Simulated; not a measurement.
# CH6GeO2: single points with varied inputs, part 2 of 2

Gaussian basis; the settings change from run to run. Earlier steps stand in the parts before.

## Step 7: wB97X/pcseg-2

This run has charge +1, multiplicity 2, restricted open-shell orbitals, finite nuclei.

File in.yaml:

```yaml
crystal:
  periodic: [false, false, false]
  atoms:
    - {symbol: O, position_ang: [-1.949324, 0.362571, -0.099915]}
    - {symbol: C, position_ang: [-0.587827, 0.729993, -0.223341]}
    - {symbol: Ge, position_ang: [0.487497, -0.788436, 0.409480]}
    - {symbol: O, position_ang: [2.211808, -0.332534, 0.274096]}
    - {symbol: H, position_ang: [-2.498185, 1.103840, -0.366574]}
    - {symbol: H, position_ang: [-0.335480, 1.607802, 0.384741]}
    - {symbol: H, position_ang: [-0.310757, 0.952916, -1.262108]}
    - {symbol: H, position_ang: [0.220417, -2.042027, -0.447805]}
    - {symbol: H, position_ang: [0.251162, -1.056531, 1.901447]}
    - {symbol: H, position_ang: [2.593888, -0.588595, -0.567024]}
basis:
  gaussian: {orbitals: pcseg-2, nuclear_model: gaussian}
total_charge: 1
magnetization: {spin_polarized: false, initial_magnetization: 1}
hamiltonian: {xc: {name: wB97X}}
```

Started as:

```
> dft run in.yaml --threads 4 --pin off --events-out ev --progress --plain --max-ram 10444MiB
```

The program printed (excerpt; [...] marks lines left out):

```text
Functional definition: wB97X
  name "wB97X"
  cite "Chai & Head-Gordon, J. Chem. Phys. 128, 084106 (2008) doi:10.1063/1.2834918"
  cite "Becke, J. Chem. Phys. 107, 8554 (1997) doi:10.1063/1.475007"
[...]
  # The coefficients of nought are those of the uniform gas.
[...]
      + exact_x_lr(omega)
[...]
      + integral(e_c_pw_opposite_spin*poly(b97_u_opposite, 1, cos1, cos2, cos3, cos4))
1155 factors; their error is unknown
296 factors; integrals over basis functions are off by at most 6.5e-6 eV
[...]
mean field -61739.90713429 eV, -2268.8997383730 hartree, gradient 2.5e-5 eV, S^2 0.750000; 8 other end points of the search recorded, 0 dependent functions left out
reference -61739.90709769 eV, -2268.8997370279 hartree; 30, 29 occupied and 187, 188 virtual orbitals, 1155 factors
Total energy: -61739.90709769 eV, -2268.8997370279 hartree
```

Wall time 30 s (4 threads of AMD EPYC 7B13, shared host); peak memory 1.2 GiB.

## Step 8: PBE-QIDH/ANO-RCC-VTZP

Set apart from the defaults: charge -1, multiplicity 2, atoms shaken by 0.08 Å.

File in.yaml:

```yaml
crystal:
  periodic: [false, false, false]
  atoms:
    - {symbol: O, position_ang: [-1.936658, 0.376729, -0.158082]}
    - {symbol: C, position_ang: [-0.409922, 0.626913, -0.309369]}
    - {symbol: Ge, position_ang: [0.342414, -0.768223, 0.300982]}
    - {symbol: O, position_ang: [2.198341, -0.317090, 0.328638]}
    - {symbol: H, position_ang: [-2.494058, 1.079091, -0.398266]}
    - {symbol: H, position_ang: [-0.324564, 1.544796, 0.435999]}
    - {symbol: H, position_ang: [-0.314991, 0.910544, -1.214404]}
    - {symbol: H, position_ang: [0.253269, -2.009196, -0.542811]}
    - {symbol: H, position_ang: [0.169161, -0.961673, 1.911978]}
    - {symbol: H, position_ang: [2.655416, -0.560617, -0.483645]}
basis:
  gaussian: {orbitals: ANO-RCC-VTZP}
total_charge: -1
magnetization: {spin_polarized: true, initial_magnetization: 1}
hamiltonian: {xc: {name: PBE-QIDH}}
```

Same command.

The program printed (excerpt; [...] marks lines left out):

```text
Functional definition: PBE-QIDH
  name "PBE-QIDH"
  cite "Brémond, Sancho-García, Pérez-Jiménez & Adamo, J. Chem. Phys. 141, 031101 (2014) doi:10.1063/1.4890314"
  cite "Perdew, Burke & Ernzerhof, Phys. Rev. Lett. 77, 3865 (1996) doi:10.1103/PhysRevLett.77.3865"
[...]
1289 factors; integrals over basis functions are off by at most 1.1e-3 eV
[...]
mean field -62310.57121604 eV, -2289.8712565674 hartree, gradient 1.0e-5 eV, S^2 0.750642; 6 other end points of the search recorded, 0 dependent functions left out
12 core orbitals not correlated: weight in the atoms' cores, before any rotation towards them, 1.000 or more for the frozen orbitals, at most 0.000 for the correlated occupied ones
reference -62310.57123684 eV, -2289.8712573318 hartree; 19, 18 occupied and 186, 187 virtual orbitals, 1289 factors
second order -36.59428421 eV of doubles, -0.00000000 eV of singles
Total energy: -62322.76933158 eV, -2290.3195290452 hartree
Relativity: scalar
```

Run time: 26 s. Hardware: 4 threads of AMD EPYC 7B13, shared host; peak memory 0.9 GiB.

⟨S²⟩ 0.751.

## Step 9: rPW86-PBE/aug-pcseg-2

Options: atoms shaken by 0.03 Å, high accuracy.

File in.yaml:

```yaml
crystal:
  periodic: [false, false, false]
  atoms:
    - {symbol: O, position_ang: [-1.985497, 0.319487, -0.104025]}
    - {symbol: C, position_ang: [-0.610680, 0.690155, -0.226112]}
    - {symbol: Ge, position_ang: [0.454187, -0.760231, 0.430678]}
    - {symbol: O, position_ang: [2.194586, -0.285588, 0.260387]}
    - {symbol: H, position_ang: [-2.487232, 1.121673, -0.394683]}
    - {symbol: H, position_ang: [-0.330013, 1.565183, 0.374441]}
    - {symbol: H, position_ang: [-0.284517, 0.954888, -1.333083]}
    - {symbol: H, position_ang: [0.240767, -2.031447, -0.435932]}
    - {symbol: H, position_ang: [0.213800, -1.002815, 1.892054]}
    - {symbol: H, position_ang: [2.570658, -0.595596, -0.547787]}
basis:
  gaussian: {orbitals: aug-pcseg-2}
hamiltonian: {xc: {name: rPW86-PBE}}
accuracy: high
output: {forces: true}
```

Same command.

The program printed (excerpt; [...] marks lines left out):

```text
Functional definition: rPW86-PBE
  name "rPW86-PBE"
  cite "Murray, Lee & Langreth, J. Chem. Theory Comput. 5, 2754 (2009) doi:10.1021/ct900365q"
  cite "Perdew, Burke & Ernzerhof, Phys. Rev. Lett. 77, 3865 (1996) doi:10.1103/PhysRevLett.77.3865"
  parent pbe
[...]
5051 factors; integrals over basis functions are off by at most 4.6e-9 eV
[...]
mean field -61782.83604624 eV, -2270.4773467891 hartree, gradient 9.1e-8 eV, S^2 0.000000; 0 other end points of the search recorded, 0 dependent functions left out
[...]
reference -61782.83606658 eV, -2270.4773475365 hartree; 30, 30 occupied and 305, 305 virtual orbitals, 5051 factors
Total energy: -61782.83606658 eV, -2270.4773475365 hartree
Atom 0 at    -1.985497     0.319487    -0.104025 Å, force    -0.597827     1.161979    -0.445704 eV/Å
Atom 1 at    -0.610680     0.690155    -0.226112 Å, force     0.621991     1.181628    -1.990892 eV/Å
Atom 2 at     0.454187    -0.760231     0.430678 Å, force     0.490885    -1.096953    -0.569009 eV/Å
Atom 3 at     2.194586    -0.285588     0.260387 Å, force    -0.130344     0.565790     1.133280 eV/Å
Atom 4 at    -2.487232     1.121673    -0.394683 Å, force     0.107859    -0.879160     0.329714 eV/Å
Atom 5 at    -0.330013     1.565183     0.374441 Å, force    -0.236944     0.187599     0.037145 eV/Å
Atom 6 at    -0.284517     0.954888    -1.333083 Å, force    -0.645582    -0.528136     1.741697 eV/Å
Atom 7 at     0.240767    -2.031447    -0.435932 Å, force    -0.044832    -0.051839     0.077550 eV/Å
Atom 8 at     0.213800    -1.002815     1.892054 Å, force    -0.060164    -0.129739     0.742782 eV/Å
Atom 9 at     2.570658    -0.595596    -0.547787 Å, force     0.494960    -0.411169    -1.056564 eV/Å
Dipole moment:    -0.169688     0.222102    -0.294734 e Å
```

It took 39 s on 4 threads of AMD EPYC 7B13, shared host; peak memory 3.6 GiB.

Largest force 2.397 eV/Å, dipole 1.95 D.

## Step 10: wPBEh/def2-SVP

Options: high accuracy.

File in.yaml:

```yaml
crystal:
  periodic: [false, false, false]
  atoms:
    - {symbol: O, position_ang: [-1.949324, 0.362571, -0.099915]}
    - {symbol: C, position_ang: [-0.587827, 0.729993, -0.223341]}
    - {symbol: Ge, position_ang: [0.487497, -0.788436, 0.409480]}
    - {symbol: O, position_ang: [2.211808, -0.332534, 0.274096]}
    - {symbol: H, position_ang: [-2.498185, 1.103840, -0.366574]}
    - {symbol: H, position_ang: [-0.335480, 1.607802, 0.384741]}
    - {symbol: H, position_ang: [-0.310757, 0.952916, -1.262108]}
    - {symbol: H, position_ang: [0.220417, -2.042027, -0.447805]}
    - {symbol: H, position_ang: [0.251162, -1.056531, 1.901447]}
    - {symbol: H, position_ang: [2.593888, -0.588595, -0.567024]}
basis:
  gaussian: {orbitals: def2-SVP}
hamiltonian: {xc: {name: wPBEh}}
accuracy: high
output: {forces: true}
```

Same command.

The program printed (excerpt; [...] marks lines left out):

```text
Functional definition: wPBEh
  name "wPBEh"
  cite "Heyd, Scuseria & Ernzerhof, J. Chem. Phys. 118, 8207 (2003) doi:10.1063/1.1564060"
  cite "Krukau, Vydrov, Izmaylov & Scuseria, J. Chem. Phys. 125, 224106 (2006) doi:10.1063/1.2404663"
  cite "Heyd & Scuseria, J. Chem. Phys. 120, 7274 (2004) doi:10.1063/1.1668634"
  cite "Ernzerhof & Perdew, J. Chem. Phys. 109, 3313 (1998) doi:10.1063/1.476928"
  cite "Perdew, Burke & Ernzerhof, Phys. Rev. Lett. 77, 3865 (1996) doi:10.1103/PhysRevLett.77.3865"
  parent pbe
[...]
2342 factors; integrals over basis functions are off by at most 4.8e-9 eV
97 factors; integrals over basis functions are off by at most 2.1e-9 eV
[...]
mean field -61723.34880584 eV, -2268.2912310263 hartree, gradient 6.8e-8 eV, S^2 0.000000; 0 other end points of the search recorded, 0 dependent functions left out
[...]
Atom 0 at    -1.949324     0.362571    -0.099915 Å, force     0.306187    -0.130190     0.050290 eV/Å
Atom 1 at    -0.587827     0.729993    -0.223341 Å, force    -0.549914    -0.351898     0.132574 eV/Å
Atom 2 at     0.487497    -0.788436     0.409480 Å, force    -0.010304     0.084110    -0.023236 eV/Å
Atom 3 at     2.211808    -0.332534     0.274096 Å, force    -0.023835     0.032324     0.162061 eV/Å
Atom 4 at    -2.498185     1.103840    -0.366574 Å, force    -0.039481     0.102459    -0.035930 eV/Å
Atom 5 at    -0.335480     1.607802     0.384741 Å, force     0.140093     0.256413     0.158477 eV/Å
Atom 6 at    -0.310757     0.952916    -1.262108 Å, force     0.147356     0.085707    -0.290679 eV/Å
Atom 7 at     0.220417    -2.042027    -0.447805 Å, force    -0.033863    -0.033908    -0.013228 eV/Å
Atom 8 at     0.251162    -1.056531     1.901447 Å, force    -0.020721    -0.003734     0.016835 eV/Å
Atom 9 at     2.593888    -0.588595    -0.567024 Å, force     0.084482    -0.041282    -0.157165 eV/Å
Dipole moment:    -0.128927     0.231331    -0.382264 e Å
```

It took 3.6 s on 4 threads of AMD EPYC 7B13, shared host; peak memory 0.46 GiB.

Largest force 0.666 eV/Å, dipole 2.23 D.

## Step 11: All runs side by side

```tsv
level	charge	multiplicity	geometry	functions	energy (eV)	time
B3LYP5/def2-TZVPD	0	1	shaken	225	-61744.481	13 s
PBEsol/x2c-TZVPPall	1	2	relaxed	225	-62261.581	12 s
PBEsol/6-31G	0	1	shaken	68	-61656.916	0.6 s
wB97/cc-pVDZ	0	1	relaxed	99	-61749.519	1.7 s
LC-wPBE/cc-pVDZ	0	3	relaxed, point charge	99	-61728.940	3.4 s
wB97X/pcseg-2	1	2	relaxed	217	-61739.907	30 s
PBE-QIDH/ANO-RCC-VTZP	-1	2	shaken	217	-62322.769	26 s
rPW86-PBE/aug-pcseg-2	0	1	shaken	335	-61782.836	39 s
wPBEh/def2-SVP	0	1	relaxed	104	-61723.349	3.6 s
```

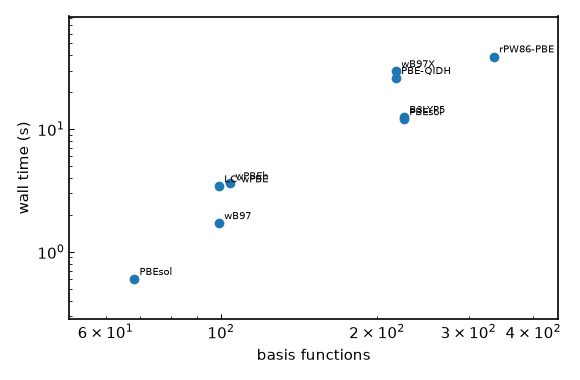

Wall time against the number of basis functions (shared host).

## Step 12: What came out

The summary covers parts 1 to 2.

| quantity | value |
| --- | --- |
| runs | 9 |
| quickest | PBEsol/6-31G, 0.6 s |
| slowest | rPW86-PBE/aug-pcseg-2, 39 s |
| spread of total energies, same state and geometry | 26.2 eV |
| dipole, same state and geometry | 2.15 to 2.23 D |

In words: Run time spans a factor of 65, from PBEsol/6-31G to rPW86-PBE/aug-pcseg-2. The jobs differ in tasks and options as well as level. The totals spread over 26 eV; they can't be compared across methods or bases. At the PBE0-D4/def2-TZVP geometry and in the same state, the sound runs without point charges leave forces up to 0.67 eV/Å (wPBEh/def2-SVP), against 2.8 eV/Å where the atoms were moved.
